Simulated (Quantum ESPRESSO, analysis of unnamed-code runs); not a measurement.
**MgO (Fm-3m):V_O, the line between charges +2/+1 (Quantum ESPRESSO)**

How strongly does a change of charge (+2/+1) at V_O couple to the lattice of MgO (Fm-3m)? Model: a cell of 54 host atoms with 1 O taken out.

Calculated with Quantum ESPRESSO 7.5; Quantum ESPRESSO plane-wave DFT, PBE, GBRV 1.5 PBE potentials; two charge states of a defect supercell and the line between their minima.

## 1. The structure

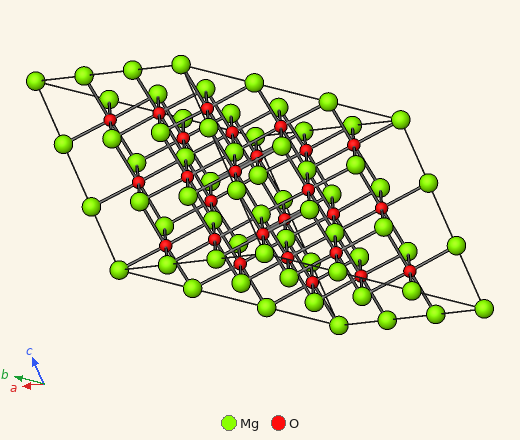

The cell as given, from a free direction (magnesium green, oxygen red). Bonds to atoms that aren't drawn are left out. Some periodic images of atoms are drawn too.

The cell holds 53 atoms: 27 Mg and 26 O. Cell: a = 9.026 Å, b = 9.026 Å, c = 9.026 Å, α = 60.0°, β = 60.0°, γ = 60.0°. It derives from MgO. Nearest the centre at fractional (0.500, 0.500, 0.500): Mg34 at 2.10 Å, Mg44 at 2.12 Å, Mg46 at 2.13 Å, Mg32 at 2.13 Å, Mg50 at 2.13 Å, Mg28 at 2.13 Å, O33 at 2.98 Å, O16 at 2.98 Å. The cell carries charge +2.

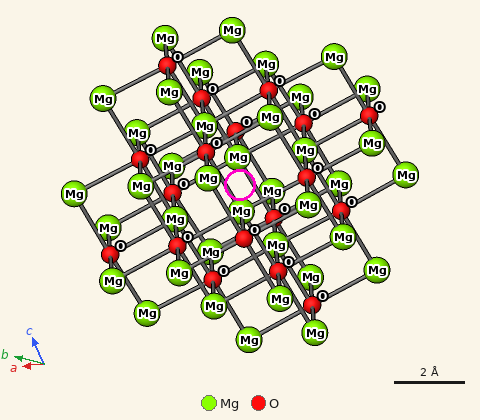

The atoms within 5 Å of the centre. A ring marks the centre wherever it is empty.

The host's cell was relaxed beforehand at this level; the supercell's shortest repeat is 9.0 Å, and it is sampled at the zone centre.

## 2. Relaxation at charge +2

Each charge is relaxed from slightly displaced atoms, without symmetry and at a held total moment; a net charge is offset by a uniform background.

Contents of pw.in:

```
&CONTROL
  calculation = 'relax'
  prefix = 'pwscf'
  outdir = './tmp'
  pseudo_dir = './pseudo'
  tprnfor = .true.
  disk_io = 'low'
  nstep = 90
  forc_conv_thr = 0.00047
  etot_conv_thr = 0.0001
/
&SYSTEM
  ibrav = 0
  nat = 53
  ntyp = 2
  ecutwfc = 45
  ecutrho = 360
  nbnd = 220
  occupations = 'smearing'
  smearing = 'fd'
  degauss = 0.00073499
  tot_charge = 2
  nosym = .true.
/
&ELECTRONS
  conv_thr = 5d-08
  electron_maxstep = 100
  mixing_beta = 0.5
/
&IONS
  ion_dynamics = 'bfgs'
/
ATOMIC_SPECIES
Mg    24.3050 mg_pbe_v1.4.uspp.F.UPF
O     15.9990 o_pbe_v1.2.uspp.F.UPF
CELL_PARAMETERS angstrom
   0.0000000000    6.3822153813    6.3822153813
   6.3822153813    0.0000000000    6.3822153813
   6.3822153813    6.3822153813    0.0000000000
ATOMIC_POSITIONS crystal
Mg     0.0000274719   -0.0006717729    0.0006746641
O      0.1660136111    0.1649890741    0.1662511181
Mg     0.0009258522   -0.0020826759    0.3355573636
O      0.1683908375    0.1657812806    0.4994270957
Mg    -0.0012516823    0.0011829323    0.6657314875
O      0.1637321839    0.1685256238    0.8331085341
Mg    -0.0014454817    0.3304502200   -0.0015852945
O      0.1657722778    0.5015319364    0.1645822001
Mg    -0.0033614210    0.3307796617    0.3362554141
O      0.1673758651    0.4995571096    0.4991768107
Mg     0.0000867999    0.3309467386    0.6654570123
O      0.1679149023    0.4968538309    0.8345785076
Mg     0.0003916874    0.6649033542    0.0016868773
O      0.1670026956    0.8331472095    0.1665902595
Mg     0.0031258967    0.6667343869    0.3303863876
O      0.1696349323    0.8306455832    0.4990515253
Mg     0.0040003507    0.6644578405    0.6673678571
O      0.1688412580    0.8325141246    0.8313338761
Mg     0.3342795272   -0.0011025283    0.0006588372
O      0.5001123585    0.1649663120    0.1699352406
Mg     0.3326997237    0.0009327262    0.3328780400
O      0.5004838018    0.1657217492    0.4981546766
Mg     0.3320676251   -0.0018449541    0.6706239685
O      0.4993526456    0.1626312745    0.8355010926
Mg     0.3352404665    0.3343805387   -0.0021357847
O      0.4983722033    0.5007615397    0.1675254199
Mg     0.3349147198    0.3307459680    0.3353326692
Mg     0.3339626199    0.3324202022    0.6668660635
O      0.4989091119    0.5010638094    0.8318058505
Mg     0.3359924384    0.6655425031    0.0000816230
O      0.5004144193    0.8321201251    0.1678231306
Mg     0.3327761480    0.6685949645    0.3338778282
O      0.4999405017    0.8294250775    0.5008742939
Mg     0.3343097863    0.6635751308    0.6649746074
O      0.5014677278    0.8299108223    0.8371414146
Mg     0.6682206265   -0.0003952400   -0.0010712028
O      0.8341241309    0.1675268545    0.1653918750
Mg     0.6647479386    0.0017326297    0.3328226327
O      0.8323580462    0.1682526488    0.4984969519
Mg     0.6690437046   -0.0019240309    0.6665742587
O      0.8323944611    0.1673267725    0.8328831228
Mg     0.6681111243    0.3327416512   -0.0041035832
O      0.8347776740    0.4944518418    0.1672120940
Mg     0.6656992387    0.3361316093    0.3323136056
O      0.8328413756    0.5034278084    0.4968799637
Mg     0.6645732380    0.3347829817    0.6686054353
O      0.8336662523    0.5022490687    0.8307085323
Mg     0.6663122503    0.6651566135    0.0002341045
O      0.8340447837    0.8355763492    0.1629522031
Mg     0.6679984931    0.6653661567    0.3342716942
O      0.8331071038    0.8322428625    0.4994584274
Mg     0.6658638722    0.6667645608    0.6665874786
O      0.8359489450    0.8346052218    0.8288214069
K_POINTS gamma
```

Command:

```sh
> OMP_NUM_THREADS=1 mpirun -n 4 pw.x -in pw.in > pw.out
```

The program printed:

```text
[shortened: banners, details of potentials and solvers, and blank lines are left out]
     gamma-point specific algorithms are used
     one sub-group per band group will be used
     scalapack distributed-memory algorithm (size of sub-group:  2*  2 procs)
     bravais-lattice index     =            0
     lattice parameter (alat)  =      17.0563  a.u.
     unit-cell volume          =    3508.6574 (a.u.)^3
     number of atoms/cell      =           53
     number of atomic types    =            2
     number of electrons       =       424.00
     number of Kohn-Sham states=          220
     kinetic-energy cutoff     =      45.0000  Ry
     charge density cutoff     =     360.0000  Ry
     scf convergence threshold =      5.0E-08
     mixing beta               =       0.5000
     number of iterations used =            8  plain     mixing
     energy convergence thresh.=      1.0E-04
     force convergence thresh. =      4.7E-04
     Exchange-correlation= SLA  PW   PBE  PBE
                           (   1   4   3   4   0   0   0)
     nstep                     =           90
     crystal axes: (cart. coord. in units of alat)
               a(1) = (   0.000000   0.707107   0.707107 )
               a(2) = (   0.707107   0.000000   0.707107 )
               a(3) = (   0.707107   0.707107   0.000000 )
     PseudoPot. # 1 for Mg read from file:
     mg_pbe_v1.4.uspp.F.UPF
     Pseudo is Ultrasoft, Zval = 10.0
[...]
PseudoPot. # 2 for O  read from file:
     o_pbe_v1.2.uspp.F.UPF
     Pseudo is Ultrasoft + core correction, Zval =  6.0
[...]
atomic species   valence    mass     pseudopotential
     Mg               10.00    24.30500     Mg( 1.00)
     O                 6.00    15.99900     O ( 1.00)
     No symmetry found
     site n.     atom                  positions (alat units)
         1        Mg     tau(   1) = (   0.0000020   0.0004965  -0.0004556  )
         2        O      tau(   2) = (   0.2342222   0.2349466   0.2340542  )
         3        Mg     tau(   3) = (   0.2358022   0.2379296  -0.0008180  )
         4        O      tau(   4) = (   0.4703734   0.4722186   0.2362954  )
[...]
number of k points=     1  Fermi-Dirac smearing, width (Ry)=  0.0007
                       cart. coord. in units 2pi/alat
        k(    1) = (   0.0000000   0.0000000   0.0000000), wk =   2.0000000
     Dense  grid:   202531 G-vectors     FFT dimensions: ( 108, 108, 108)
     Smooth grid:    71676 G-vectors     FFT dimensions: (  75,  75,  75)
     Check: negative core charge=   -0.000002
     starting charge     417.8938, renormalised to     424.0000
     Self-consistent Calculation
     iteration #  1     ecut=    45.00 Ry     beta= 0.50
     total energy              =   -4227.38737948 Ry
     estimated scf accuracy    <      11.30388850 Ry
     iteration #  2     ecut=    45.00 Ry     beta= 0.50
     total energy              =   -4230.37107369 Ry
     estimated scf accuracy    <       3.99747608 Ry
     iteration #  3     ecut=    45.00 Ry     beta= 0.50
     total energy              =   -4231.00203929 Ry
     estimated scf accuracy    <       0.54788312 Ry
[...]
[... 78 further cycles ...]
[...]
estimated scf accuracy    <       0.00000008 Ry
     iteration #  4     ecut=    45.00 Ry     beta= 0.50
     total energy              =   -4231.21707165 Ry
     estimated scf accuracy    <       0.00000001 Ry
     iteration #  5     ecut=    45.00 Ry     beta= 0.50
     total energy              =   -4231.21707165 Ry
     estimated scf accuracy    <          1.6E-09 Ry
     iteration #  6     ecut=    45.00 Ry     beta= 0.50
     End of self-consistent calculation
          k = 0.0000 0.0000 0.0000 (  8967 PWs)   bands (ev):
   -65.2405 -65.2395 -65.2391 -65.2387 -65.2381 -65.2375 -65.0418 -65.0402
   -65.0395 -65.0394 -65.0390 -65.0387 -65.0384 -65.0379 -65.0373 -65.0366
   -65.0366 -65.0359 -64.8417 -64.8416 -64.8395 -64.8393 -64.8391 -64.8391
   -64.8390 -64.8386 -64.6178 -32.0939 -32.0888 -32.0882 -32.0879 -32.0854
[...]
the Fermi energy is     8.6127 ev
!    total energy              =   -4231.21707166 Ry
     estimated scf accuracy    <          1.2E-10 Ry
     smearing contrib. (-TS)   =       0.00000000 Ry
     internal energy E=F+TS    =   -4231.21707166 Ry
     The total energy is F=E-TS. E is the sum of the following terms:
     one-electron contribution =   -2461.94155423 Ry
     hartree contribution      =    1348.16700401 Ry
     xc contribution           =    -651.71163999 Ry
     ewald contribution        =   -2465.73088145 Ry
     convergence has been achieved in   6 iterations
     Forces acting on atoms (cartesian axes, Ry/au):
     atom    1 type  1   force =    -0.00006261    0.00005646   -0.00006445
     atom    2 type  2   force =    -0.00008304    0.00014971    0.00016837
     atom    3 type  1   force =     0.00017864    0.00028301   -0.00004903
     atom    4 type  2   force =    -0.00013050   -0.00011658    0.00013181
[...]
Total force =     0.002143     Total SCF correction =     0.000021
     Energy error            =      1.3E-05 Ry
     Gradient error          =      5.1E-04 Ry/Bohr
     number of scf cycles    =  12
     number of bfgs steps    =  11
     energy             old  =   -4231.2170589304 Ry
     energy             new  =   -4231.2170716551 Ry
     CASE: energy            _new < energy            _old
     new trust radius        =       0.0018563140 bohr
     new conv_thr            =       0.0000000005 Ry
ATOMIC_POSITIONS (crystal)
Mg               0.0003053777       -0.0005954517       -0.0002989472
O                0.1664563803        0.1656372904        0.1661126763
Mg               0.0002483724       -0.0005286813        0.3320147190
O                0.1664791342        0.1656386854        0.5010063410
[...]
Check: negative core charge=   -0.000002
     Self-consistent Calculation
     iteration #  1     ecut=    45.00 Ry     beta= 0.50
     total energy              =   -4231.21707708 Ry
     estimated scf accuracy    <       0.00000296 Ry
     iteration #  2     ecut=    45.00 Ry     beta= 0.50
     total energy              =   -4231.21707754 Ry
     estimated scf accuracy    <       0.00000025 Ry
     iteration #  3     ecut=    45.00 Ry     beta= 0.50
     total energy              =   -4231.21707758 Ry
     estimated scf accuracy    <       0.00000004 Ry
     iteration #  4     ecut=    45.00 Ry     beta= 0.50
     total energy              =   -4231.21707758 Ry
     estimated scf accuracy    <          6.0E-09 Ry
     iteration #  5     ecut=    45.00 Ry     beta= 0.50
     total energy              =   -4231.21707758 Ry
     estimated scf accuracy    <          7.5E-10 Ry
     iteration #  6     ecut=    45.00 Ry     beta= 0.50
     End of self-consistent calculation
          k = 0.0000 0.0000 0.0000 (  8967 PWs)   bands (ev):
   -65.2392 -65.2385 -65.2384 -65.2380 -65.2373 -65.2370 -65.0418 -65.0398
   -65.0395 -65.0394 -65.0392 -65.0391 -65.0388 -65.0380 -65.0376 -65.0369
   -65.0368 -65.0364 -64.8428 -64.8427 -64.8404 -64.8404 -64.8402 -64.8402
   -64.8401 -64.8401 -64.6125 -32.0930 -32.0876 -32.0875 -32.0872 -32.0845
[...]
the Fermi energy is     8.6112 ev
!    total energy              =   -4231.21707758 Ry
     estimated scf accuracy    <          9.0E-11 Ry
     smearing contrib. (-TS)   =       0.00000000 Ry
     internal energy E=F+TS    =   -4231.21707758 Ry
     The total energy is F=E-TS. E is the sum of the following terms:
     one-electron contribution =   -2461.84438131 Ry
     hartree contribution      =    1348.11868101 Ry
     xc contribution           =    -651.71121468 Ry
     ewald contribution        =   -2465.78016260 Ry
     convergence has been achieved in   6 iterations
     Forces acting on atoms (cartesian axes, Ry/au):
     atom    1 type  1   force =    -0.00002481    0.00004275   -0.00006705
     atom    2 type  2   force =    -0.00000632    0.00016379    0.00020753
     atom    3 type  1   force =     0.00001618    0.00017817   -0.00007730
     atom    4 type  2   force =    -0.00019186   -0.00013841    0.00018371
[...]
Total force =     0.001472     Total SCF correction =     0.000019
     Energy error            =      5.9E-06 Ry
     Gradient error          =      3.3E-04 Ry/Bohr
     bfgs converged in  13 scf cycles and  12 bfgs steps
     (criteria: energy <  1.0E-04 Ry, force <  4.7E-04 Ry/Bohr)
     End of BFGS Geometry Optimization
     Final energy             =   -4231.2170775827 Ry
Begin final coordinates
ATOMIC_POSITIONS (crystal)
Mg               0.0003053777       -0.0005954517       -0.0002989472
O                0.1664563803        0.1656372904        0.1661126763
Mg               0.0002483724       -0.0005286813        0.3320147190
O                0.1664791342        0.1656386854        0.5010063410
[...]
End final coordinates
   JOB DONE.
```

Run time: 4.9 min. Hardware: 4 MPI ranks of Arm Neoverse V1, shared host; peak memory 1.3 GiB.

The steps of the relaxation:

| step | energy less that of the first step (eV) |
| --- | --- |
| 0 | 0.0000 |
| 1 | -1.2736 |
| 2 | -2.1184 |
| 3 | -2.4275 |
| 4 | -2.4792 |
| 5 | -2.5067 |
| 6 | -2.5099 |
| 7 | -2.5113 |
| 8 | -2.5123 |
| 9 | -2.5127 |
| 10 | -2.5130 |
| 11 | -2.5132 |
| 12 | -2.5132 |

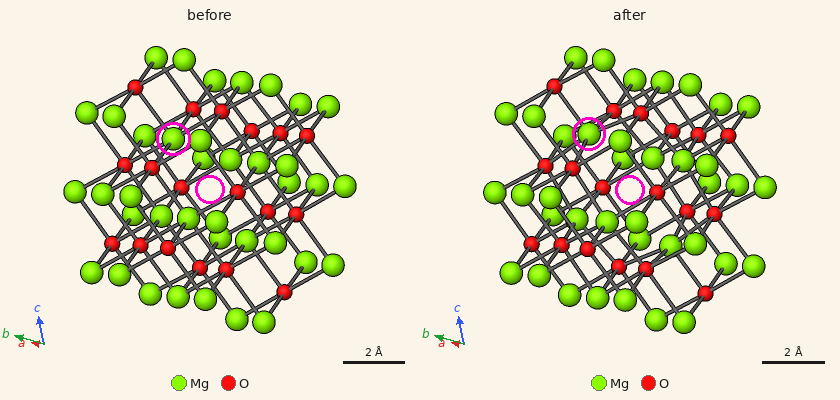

Before and after: the atoms that start within 5 Å of the centre. Mg34, which moves most, is ringed if it is among them. A ring with no atom in it marks the empty centre.

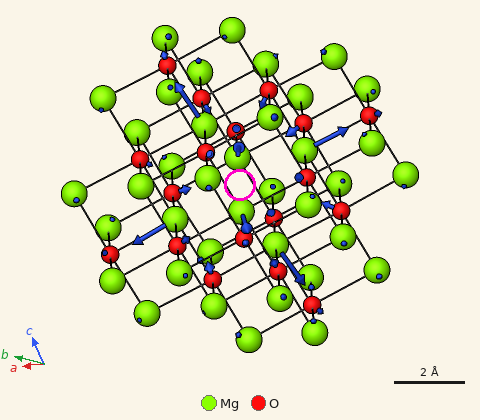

Displacements in the relaxation near the centre, exaggerated; the longest in the cell stands for 0.22 Å. A ring marks the centre wherever it is empty.

The atoms that moved most (Å):

| atom | dx | dy | dz | length |
| --- | --- | --- | --- | --- |
| Mg34 | 0.216 | 0.006 | 0.011 | 0.216 |
| Mg44 | -0.208 | 0.012 | -0.014 | 0.209 |
| Mg46 | -0.028 | 0.192 | 0.002 | 0.194 |
| Mg28 | -0.001 | -0.004 | -0.192 | 0.192 |
| Mg32 | -0.021 | -0.190 | -0.011 | 0.192 |
| Mg50 | -0.004 | -0.014 | 0.190 | 0.190 |
| O24 | 0.006 | -0.052 | 0.070 | 0.088 |
| O43 | 0.069 | -0.013 | -0.018 | 0.073 |

Levels next to the filling edge at the end (bands from 1, the run's own zero):

| spin | band | energy (eV) | filled by count |
| --- | --- | --- | --- |
| both | 208 | 7.039 | yes |
| both | 209 | 7.040 | yes |
| both | 210 | 7.377 | yes |
| both | 211 | 7.378 | yes |
| both | 212 | 7.378 | yes |
| both | 213 | 9.649 | no |
| both | 214 | 12.510 | no |
| both | 215 | 14.337 | no |
| both | 216 | 14.337 | no |
| both | 217 | 14.339 | no |

First to last step the energy falls by 2.513 eV; the largest move, 0.22 Å, is that of Mg34.

(Part 1 of 2 ends here.)

[Logs are printed without paths, hosts, clocks, repeated set-up lines and the standing remarks that a program may print on its own settings, such as how far it seeks lower states.]

[Hosts, paths, dates, database ids (printed as entryN), source tags and the programs' standing remarks are cut or masked in the printed files.]
